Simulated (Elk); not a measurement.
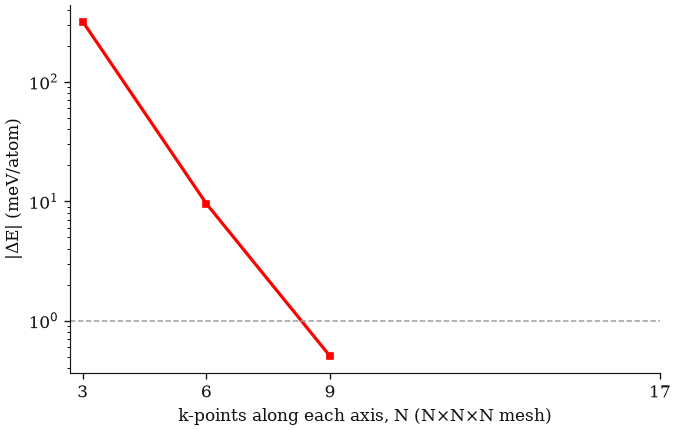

Convergence test: the k-point mesh is varied and all else is held.
BAs (F-43m, 2 atoms in the cell); DFT, PBE, all-electron APW+lo, Dirac cores, scalar-relativistic bands (Elk 11.2.3, patched build); R·Gmax 8, smearing of 0.054 eV.
ΔE is the total energy less its value at the densest setting, 17×17×17.
Dashed lines or grey bands mark the tolerance: 1 meV/atom.

Question: What is enough for the total energy to 1 meV/atom?

Answer: The total energy is within 1 meV/atom of the densest setting's value from 9×9×9 on. It is off by 320 meV/atom at 3×3×3 and 9.5 meV/atom at 6×6×6 (always above it).

Timing: 4 timed runs behind this (inputs of 2 atoms) took 15 s to 7.4 min of wall time each, on one thread (processor not recorded).
